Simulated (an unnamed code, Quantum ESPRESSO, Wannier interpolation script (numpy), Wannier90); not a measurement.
# FeCo: anomalous Hall and Nernst conductivities from Wannier functions, part 2 of 3

How large a transverse current does the Berry curvature of FeCo drive, and how does it follow the filling?

unnamed code; PBEsol, plane waves, spinors with spin–orbit coupling; Wannier interpolation.

So far. Step 2 (SCF on spinors): The run ends ferromagnetic, in the typed pattern.

## (4) Berry-phase sums

Level of this step: Wannier interpolation of PBEsol plane-wave DFT on spinors with spin-orbit coupling, norm-conserving fully relativistic potentials; rigid bands, intrinsic parts; majority spin along the axis (Wannier interpolation script (numpy)).

The Berry curvature peaks sharply where spin–orbit coupling splits states near the Fermi energy, so the sum is repeated on finer meshes, and a temperature smooths the occupation step.

A script picks the subspace from the projections, lowers the spread by a short descent, and takes spin and orbital operators from the orthonormalised projections. Pairs of states closer than 0.02 eV are damped in the spin and orbital sums (the key broadening serves the optics alone). Meshes are rounded to multiples of the Wannier mesh, and the results are averaged over the point group, which imposes its zeros and equalities. The tops of the windows are set anew from the energies on the Wannier mesh. Vectors are given as (σ_yz, σ_zx, σ_xy). The axis is that of the majority spin, which the programs print as a positive magnetization (up less down electrons); the magnetic moment of electrons points against their spin, so papers that count along it give the other sign.

Contents of berry.in:

```
seed = w
model = projections
fermi_energy = 18.59346
temperature = 300
threads = 2
electrons = 17
moments = -0.000 0.000 2.538  0.000 -0.000 1.758
meshes = 18 18 12  36 36 24  54 54 36
reduce_mesh = true
outer_window = 9.36 64.73
frozen_window = 9.36 21.59
subspace_iterations = 15
spread_steps = 150
start = atomic
broadening = 0.1
plane = -0.5 -0.5 -0.0  1 0 0  0 1 0
plane_points = 61
node_window = 0.2
node_mesh = 14
tight_binding_limit = true
bands_file = bands.tsv
path = 0 0 0  -0.5 0.5 0  -0.37454006 0.62545994 0  0.37454006 0.37454006 0  0 0 0  0 0 0.5
check_window = 1.5
```

Run with:

```
$ python berry.py berry.in
```

The program printed:

```text
Wannier interpolation of Berry-phase quantities

 bands 88, functions 36, k-points 144 (6 6 4), neighbours 8
 states in the outer window: 54 to 70; frozen: 20 to 24
 subspace: Omega_I = 20.6753 A^2 after 15 iterations; least singular value of the projections 7.32e-02; spread descent 45 steps; share on the trial orbitals 0.9910
 total spread 33.5400 A^2
   n      centre (A)                     spread (A^2)
   1    1.4167    0.0000    1.9973     1.3544
   2    1.4167    0.0000    1.9973     1.3827
   3    1.4167    0.0000    1.9973     1.5676
   4    1.4167    0.0000    1.9973     1.6231
   5    1.4167    0.0000    1.9973     1.5685
   6    1.4167    0.0000    1.9973     1.6259
[...]
sums are averaged over 8 operations of the point group (4 with time reversal)
 Fermi level of the model for 17 electrons at 300 K: 18.5604 eV (-33 meV from the typed one)

 bands on the path within 1.5 eV of the Fermi level: miss against the run's own, r.m.s. 9.0 meV, largest 63 meV (1175 levels)
 model ready after 24 s

 anomalous Hall conductivity at the Fermi level (S/cm)
   mesh            T = 0: yz          zx          xy    |  T: yz          zx          xy       seconds   points summed
   18   18   12          0.0         0.0      -644.6  |         0.0         0.0      -656.2       5.6      3888
   36   36   24          0.0         0.0     -1023.3  |         0.0         0.0      -868.8      10.3      7488
   54   54   36          0.0         0.0      -921.8  |         0.0         0.0      -810.7      24.7     18000
 mesh 18 18 12: spin Hall z:xy x:yz y:zx     -19.2     891.6     667.6; orbital    2094.7     607.8    2359.1; Nernst   0.000   0.000   1.720
 mesh 36 36 24: spin Hall z:xy x:yz y:zx    -186.1     755.1     454.9; orbital    1995.9     738.2    2246.6; Nernst   0.000   0.000   0.577
 mesh 54 54 36: spin Hall z:xy x:yz y:zx    -137.4     848.0     458.1; orbital    1943.4     704.6    2290.9; Nernst   0.000   0.000   0.878
 without the off-diagonal position elements, mesh 36 36 24, at T:         0.0         0.0      -866.0
 largest part removed by the averaging on the shifted mesh 18 18 12 (noise of model and mesh): ahc 19, shc 151, ohc 171

 at the Fermi level, T = 300 K: states below 16.999, density of states 1.720 /eV a cell
 anomalous Nernst conductivity yz zx xy (A/(m K)):     0.000     0.000     0.878
 plasma energies xx yy zz (eV):    6.662    6.744    6.199
 spin moment of the model (muB):    0.000    0.000    4.399
 orbital moment about the atoms (muB):   0.0000   0.0000   0.1416
 spin Hall conductivity ((hbar/e) S/cm); rows current, columns field
   x         0.0        0.0        0.0
             0.0        0.0      848.0
             0.0     -284.9        0.0
   y         0.0        0.0     -399.5
             0.0        0.0        0.0
           458.1        0.0        0.0
   z         0.0     -137.4        0.0
           116.9        0.0        0.0
             0.0        0.0        0.0
 orbital (atom-centred) Hall conductivity ((hbar/e) S/cm); rows current, columns field
   x         0.0        0.0        0.0
             0.0        0.0      704.6
             0.0    -2361.1        0.0
   y         0.0        0.0    -2505.9
             0.0        0.0        0.0
          2290.9        0.0        0.0
   z         0.0     1943.4        0.0
         -1791.4        0.0        0.0
             0.0        0.0        0.0
[...]
curvature map on 61 x 61 points: largest |Omega| x y z (A^2)        0.0        0.0      271.2

 touching points of neighbouring bands within 0.2 eV: 24 found (14 s; the search isn't exhaustive)
    k (fractional)              lower band  E-EF (eV)  Chern number
   0.3118   0.3144   0.0000       16       0.001 line or unresolved
  -0.3500   0.1657  -0.5000       19      -0.038 line or unresolved
   0.1657  -0.3500  -0.5000       19      -0.038 line or unresolved
   0.2572   0.2572  -0.2340       17      -0.018 line or unresolved
   0.2572   0.2572   0.2340       17      -0.018 line or unresolved
  -0.4167   0.2197  -0.5000       17       0.164 line or unresolved
   0.2197  -0.4167  -0.5000       17       0.164 line or unresolved
  -0.0035   0.0152   0.0000       18       0.000 line or unresolved
   0.3644  -0.1937  -0.5000       17      -0.039 line or unresolved
  -0.1937   0.3644  -0.5000       17      -0.039 line or unresolved
   0.0905   0.2141   0.0000       18      -0.159 line or unresolved
   0.2141   0.0905   0.0000       18      -0.159 line or unresolved
   0.0037   0.0116   0.0000       18       0.018 line or unresolved
   0.1756  -0.3677   0.5000       18       0.011 line or unresolved
  -0.3677   0.1756   0.5000       18       0.011 line or unresolved
   0.2110  -0.3442  -0.5000       19      -0.049 line or unresolved
  -0.3442   0.2110  -0.5000       19      -0.049 line or unresolved
   0.2390  -0.2390   0.1944       18       0.167       +1
  -0.2390   0.2390   0.1944       18       0.167       +1
   0.2390  -0.2390  -0.1944       18       0.167       -1
  -0.2390   0.2390  -0.1944       18       0.167       -1
   0.2931  -0.4287   0.0000       16      -0.079 line or unresolved
  -0.4287   0.2931   0.0000       16      -0.079 line or unresolved
  -0.4771   0.4885   0.0000       15      -0.101 line or unresolved

 done after 91 s
```

Wall time 92 s (2 threads of Arm Neoverse V1, shared host); peak memory 0.72 GiB; 2.4 min of CPU time.

Counting electrons on the dense mesh moves the Fermi energy by -33 meV from the typed one; the mesh and smearing of the self-consistent run and the miss of the model all enter. All sums of the script use the moved value.

The model follows the run's bands within 1.5 eV of the Fermi energy to 9.0 meV r.m.s. and 63 meV at worst, inside the 50 and 400 meV that were set as limits.

Wannier model against the run's bands. The electronic bands at the labelled points (eV, zero at the Fermi level of the self-consistent run; # counts the bands kept):

| point | #13 | #14 | #15 | #16 | #17 | #18 | #19 | #20 |
| --- | --- | --- | --- | --- | --- | --- | --- | --- |
| Γ | -1.56 | -1.09 | -1.00 | -0.80 | -0.42 | -0.10 | 0.00 | 0.35 |
| Y | -0.68 | -0.28 | -0.18 | -0.09 | 0.70 | 1.05 | 1.17 | 1.71 |
| C0 | -1.49 | -1.49 | -1.04 | 0.62 | 0.67 | 0.82 | 1.20 | 1.39 |
| Σ0 | -1.49 | -1.49 | -1.04 | 0.62 | 0.67 | 0.82 | 1.20 | 1.39 |
| Γ | -1.56 | -1.09 | -1.00 | -0.80 | -0.42 | -0.10 | 0.00 | 0.35 |
| Z | -1.80 | -1.77 | -1.61 | -1.60 | -1.16 | -0.85 | -0.28 | -0.02 |

The same for DFT:

| point | #13 | #14 | #15 | #16 | #17 | #18 | #19 | #20 |
| --- | --- | --- | --- | --- | --- | --- | --- | --- |
| Γ | -1.56 | -1.09 | -1.00 | -0.80 | -0.42 | -0.10 | 0.00 | 0.35 |
| Y | -0.68 | -0.28 | -0.18 | -0.09 | 0.70 | 1.05 | 1.17 | 1.71 |
| C0 | -1.50 | -1.50 | -1.05 | 0.61 | 0.66 | 0.81 | 1.20 | 1.39 |
| Σ0 | -1.50 | -1.50 | -1.05 | 0.61 | 0.66 | 0.81 | 1.20 | 1.39 |
| Γ | -1.56 | -1.09 | -1.00 | -0.80 | -0.42 | -0.10 | 0.00 | 0.35 |
| Z | -1.80 | -1.77 | -1.61 | -1.60 | -1.16 | -0.85 | -0.28 | -0.02 |

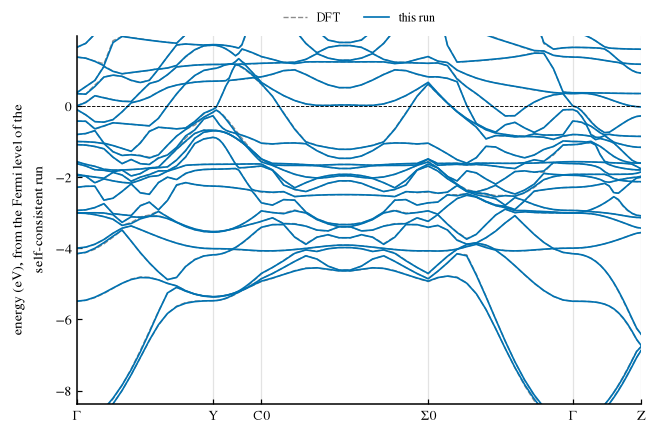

Electronic bands along the path; dashed: DFT.

On the meshes from coarse to fine the Hall conductivity along the spin axis at 300 K reads -656, -869 and -811 S/cm. The last step changes it by about 7 %.

On the meshes from coarse to fine the spin Hall component z:xy at 300 K reads -19, -186 and -137 (hbar/e) S/cm. The last step changes it by about 35 %, so the sum is not converged.

T = 300 K, mesh [54, 54, 36]. Table of anomalous Hall conductivity, xy by shift of the Fermi energy, zero at the neutral filling:

| shift of the Fermi energy (eV) | anomalous Hall conductivity, xy (S/cm) |
| --- | --- |
| -1.4 | -394 |
| -1.2 | -678 |
| -1.0 | -641 |
| -0.8 | -795 |
| -0.6 | -843 |
| -0.4 | -657 |
| -0.2 | -461 |
| 0.0 | -811 |
| 0.2 | -902 |
| 0.4 | -118 |
| 0.6 | -270 |
| 0.8 | -204 |
| 1.0 | -38.6 |
| 1.2 | 151 |
| 1.4 | -48.6 |

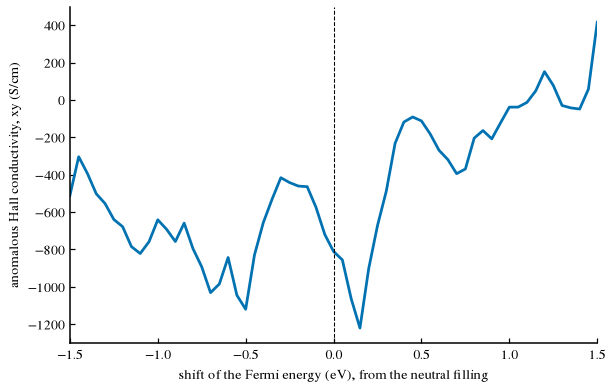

Anomalous Hall conductivity, xy against shift of the Fermi energy.

T = 300 K, mesh [54, 54, 36]. Table of spin Hall conductivity, z:xy by shift of the Fermi energy, zero at the neutral filling:

| shift of the Fermi energy (eV) | spin Hall conductivity, z:xy ((hbar/e) S/cm) |
| --- | --- |
| -1.4 | 169 |
| -1.2 | -112 |
| -1.0 | 180 |
| -0.8 | 248 |
| -0.6 | 180 |
| -0.4 | -5.1 |
| -0.2 | -28.4 |
| 0.0 | -137 |
| 0.2 | -59.1 |
| 0.4 | 41.2 |
| 0.6 | 9.40 |
| 0.8 | -5 |
| 1.0 | 81.5 |
| 1.2 | 231 |
| 1.4 | 98.5 |

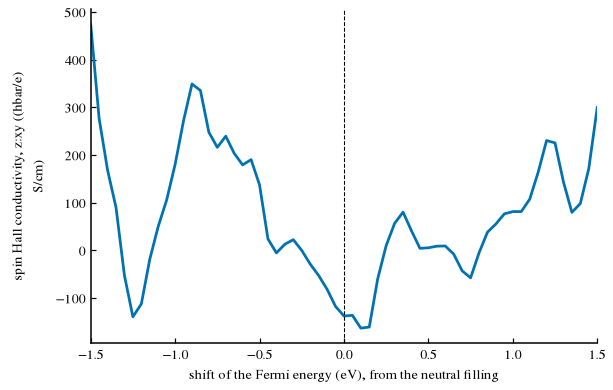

Spin Hall conductivity, z:xy against shift of the Fermi energy.

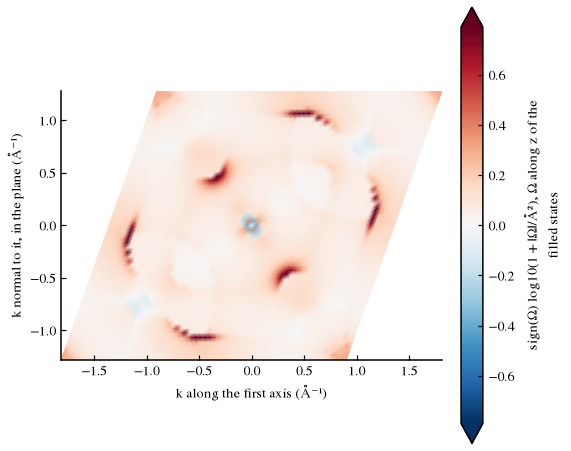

Sign(Ω) log10(1 + |Ω|/Å²), Ω along z of the filled states over k along [1.0, 0.0, 0.0] and k along [0.0, 1.0, 0.0].

Touching points found near the Fermi energy:

| k1 | k2 | k3 | lower band of the model | E - EF (eV) | Chern number (0: line or unresolved) |
| --- | --- | --- | --- | --- | --- |
| 0.3118 | 0.3144 | 0 | 16 | 0.001 | 0 |
| -0.35 | 0.1657 | -0.5 | 19 | -0.038 | 0 |
| 0.1657 | -0.35 | -0.5 | 19 | -0.038 | 0 |
| 0.2572 | 0.2572 | -0.234 | 17 | -0.018 | 0 |
| 0.2572 | 0.2572 | 0.234 | 17 | -0.018 | 0 |
| -0.4167 | 0.2197 | -0.5 | 17 | 0.164 | 0 |
| 0.2197 | -0.4167 | -0.5 | 17 | 0.164 | 0 |
| -0.0035 | 0.0152 | 0 | 18 | 0 | 0 |
| 0.3644 | -0.1937 | -0.5 | 17 | -0.039 | 0 |
| -0.1937 | 0.3644 | -0.5 | 17 | -0.039 | 0 |
| 0.0905 | 0.2141 | 0 | 18 | -0.159 | 0 |
| 0.2141 | 0.0905 | 0 | 18 | -0.159 | 0 |
| 0.0037 | 0.0116 | 0 | 18 | 0.018 | 0 |
| 0.1756 | -0.3677 | 0.5 | 18 | 0.011 | 0 |
| -0.3677 | 0.1756 | 0.5 | 18 | 0.011 | 0 |
| 0.211 | -0.3442 | -0.5 | 19 | -0.049 | 0 |
| -0.3442 | 0.211 | -0.5 | 19 | -0.049 | 0 |
| 0.239 | -0.239 | 0.1944 | 18 | 0.167 | 1 |
| -0.239 | 0.239 | 0.1944 | 18 | 0.167 | 1 |
| 0.239 | -0.239 | -0.1944 | 18 | 0.167 | -1 |
| -0.239 | 0.239 | -0.1944 | 18 | 0.167 | -1 |
| 0.2931 | -0.4287 | 0 | 16 | -0.079 | 0 |
| -0.4287 | 0.2931 | 0 | 16 | -0.079 | 0 |
| -0.4771 | 0.4885 | 0 | 15 | -0.101 | 0 |

## (5) A second gauge

The Hall conductivity doesn't hang on the choice of functions if both span the same states, so a second set is a check.

Contents of berry.in:

```
seed = w
model = tb_file
fermi_energy = 18.59346
temperature = 300
threads = 2
electrons = 17
moments = -0.000 0.000 2.538  0.000 -0.000 1.758
meshes = 18 18 12  36 36 24
all_quantities = false
reduce_mesh = true
bands_file = bands.tsv
path = 0 0 0  -0.5 0.5 0  -0.37454006 0.62545994 0  0.37454006 0.37454006 0  0 0 0  0 0 0.5
check_window = 1.5
```

Run with:

```
$ python berry.py berry.in
```

The program printed:

```text
Wannier interpolation of Berry-phase quantities

 model read from w_tb: 36 functions, 243 lattice vectors, mesh 6 6 4
 total spread 24.9775 A^2
   n      centre (A)                     spread (A^2)
   1    0.8303    0.0000    1.9973     0.8219
   2    0.7960   -0.0004    1.9973     0.8426
   3    1.4168    0.4169    2.4151     0.8236
   4    1.4165    0.4366    2.4379     0.8451
   5    2.0032    0.0000    1.9973     0.8220
   6    2.0375    0.0004    1.9972     0.8426
[...]
sums are averaged over 8 operations of the point group (4 with time reversal)
 Fermi level of the model for 17 electrons at 300 K: 18.5621 eV (-31 meV from the typed one)

 bands on the path within 1.5 eV of the Fermi level: miss against the run's own, r.m.s. 4.9 meV, largest 21 meV (1177 levels)
 model ready after 3 s

 anomalous Hall conductivity at the Fermi level (S/cm)
   mesh            T = 0: yz          zx          xy    |  T: yz          zx          xy       seconds   points summed
   18   18   12          0.0         0.0      -700.6  |         0.0         0.0      -607.3       2.2      3888
   36   36   24          0.0         0.0     -1265.8  |         0.0         0.0      -844.2       4.1      7488
 largest part removed by the averaging on the shifted mesh 18 18 12 (noise of model and mesh): ahc 93

 at the Fermi level, T = 300 K: states below 17.000, density of states 1.655 /eV a cell
 anomalous Nernst conductivity yz zx xy (A/(m K)):     0.000     0.000     1.180

[...]
done after 10 s
```

Run time: 10 s. Hardware: 2 threads; peak memory 0.4 GiB; 17 s of CPU time.

This step gave:

| Item | Value |
| --- | --- |
| miss along the path near the Fermi energy, r.m.s. | 0.004911 eV |
| total spread | 24.98 Å² |

On the same mesh the Hall value goes from -869 to -844 S/cm, a change of 2.8 %, so on this mesh it hardly hangs on this choice. The Nernst value goes from 0.58 to 1.2 A/(m K).

## (6) A changed input

One choice of the model is changed to see whether the results hang on it: another start of the spread descent.

berry.in, as its differences from that of step 5:

```diff
@@ -1,3 +1,3 @@
 seed = w
-model = tb_file
+model = projections
 fermi_energy = 18.59346
@@ -8,4 +8,9 @@
 meshes = 18 18 12  36 36 24
-all_quantities = false
 reduce_mesh = true
+outer_window = 9.36 64.73
+frozen_window = 9.36 21.59
+subspace_iterations = 15
+spread_steps = 150
+broadening = 0.1
+start = sp3
 bands_file = bands.tsv
```

Run with:

```
$ python berry.py berry.in
```

The program printed:

```text
Wannier interpolation of Berry-phase quantities

 bands 88, functions 36, k-points 144 (6 6 4), neighbours 8
 states in the outer window: 54 to 70; frozen: 20 to 24
 subspace: Omega_I = 20.6753 A^2 after 15 iterations; least singular value of the projections 7.32e-02; spread descent 150 steps; share on the trial orbitals 0.9910
 total spread 25.7366 A^2
   n      centre (A)                     spread (A^2)
   1    1.4168   -0.4194    1.5754     0.8554
   2    1.4168   -0.4420    1.5536     0.8807
   3    1.4171    0.4193    1.5755     0.8556
   4    1.4167    0.4419    1.5535     0.8808
   5    1.4165    0.4195    2.4190     0.8554
   6    1.4164    0.4420    2.4409     0.8807
[...]
sums are averaged over 8 operations of the point group (4 with time reversal)
 Fermi level of the model for 17 electrons at 300 K: 18.5609 eV (-33 meV from the typed one)

 bands on the path within 1.5 eV of the Fermi level: miss against the run's own, r.m.s. 7.2 meV, largest 49 meV (1175 levels)
 model ready after 42 s

 anomalous Hall conductivity at the Fermi level (S/cm)
   mesh            T = 0: yz          zx          xy    |  T: yz          zx          xy       seconds   points summed
   18   18   12          0.0         0.0      -658.0  |         0.0         0.0      -646.8       5.6      3888
   36   36   24          0.0         0.0      -998.0  |         0.0         0.0      -837.4      10.4      7488
 mesh 18 18 12: spin Hall z:xy x:yz y:zx     -15.7     941.5     711.6; orbital    2032.4     565.3    2308.5; Nernst   0.000   0.000   1.825
 mesh 36 36 24: spin Hall z:xy x:yz y:zx    -197.2     736.1     533.4; orbital    1910.8     675.2    2215.2; Nernst   0.000   0.000   0.842
 largest part removed by the averaging on the shifted mesh 18 18 12 (noise of model and mesh): ahc 28, shc 166, ohc 148

 at the Fermi level, T = 300 K: states below 17.001, density of states 1.647 /eV a cell
 anomalous Nernst conductivity yz zx xy (A/(m K)):     0.000     0.000     0.842
 plasma energies xx yy zz (eV):    6.239    5.983    5.904
 spin moment of the model (muB):    0.000    0.000    4.404
 orbital moment about the atoms (muB):   0.0000   0.0000   0.1416
 spin Hall conductivity ((hbar/e) S/cm); rows current, columns field
   x         0.0        0.0        0.0
             0.0        0.0      736.1
             0.0     -262.7        0.0
   y         0.0        0.0     -401.8
             0.0        0.0        0.0
           533.4        0.0        0.0
   z         0.0     -197.2        0.0
           170.6        0.0        0.0
             0.0        0.0        0.0
 orbital (atom-centred) Hall conductivity ((hbar/e) S/cm); rows current, columns field
   x         0.0        0.0        0.0
             0.0        0.0      675.2
             0.0    -2313.7        0.0
   y         0.0        0.0    -2370.3
             0.0        0.0        0.0
          2215.2        0.0        0.0
   z         0.0     1910.8        0.0
         -1754.5        0.0        0.0
             0.0        0.0        0.0
[...]
done after 58 s
```

Run time: 58 s. Hardware: 2 threads; peak memory 0.72 GiB.

Read from the output:

- gauge-invariant spread: 20.68 Å²
- miss along the path near the Fermi energy, r.m.s.: 0.007203 eV
- miss along the path near the Fermi energy, largest: 0.04880 eV
- total spread: 25.74 Å²

On the same mesh the Hall value goes from -869 to -837 S/cm, a change of 3.6 %, so on this mesh it hardly hangs on this choice. The Nernst value goes from 0.58 to 0.84 A/(m K).

(Part 2 of 3 ends here.)

[Logs and program files are shortened in this print: banners, set-up blocks, solver, clock and traceback lines can be left out without a mark of their own.]

[Logs are printed without paths, hosts, clocks, repeated set-up lines and the standing remarks that a program may print on its own settings, such as how far it seeks lower states.]

[Hosts, paths, dates, database ids (printed as entryN), source tags and the programs' standing remarks are cut or masked in the printed files.]

[Where a cell is said to come from a database of computed structures, the database is the Materials Project.]

[Lattice constants of own cells that a recipe calls measured were typed without a cited source.]

[This study's Quantum ESPRESSO runs used version 7.5.]
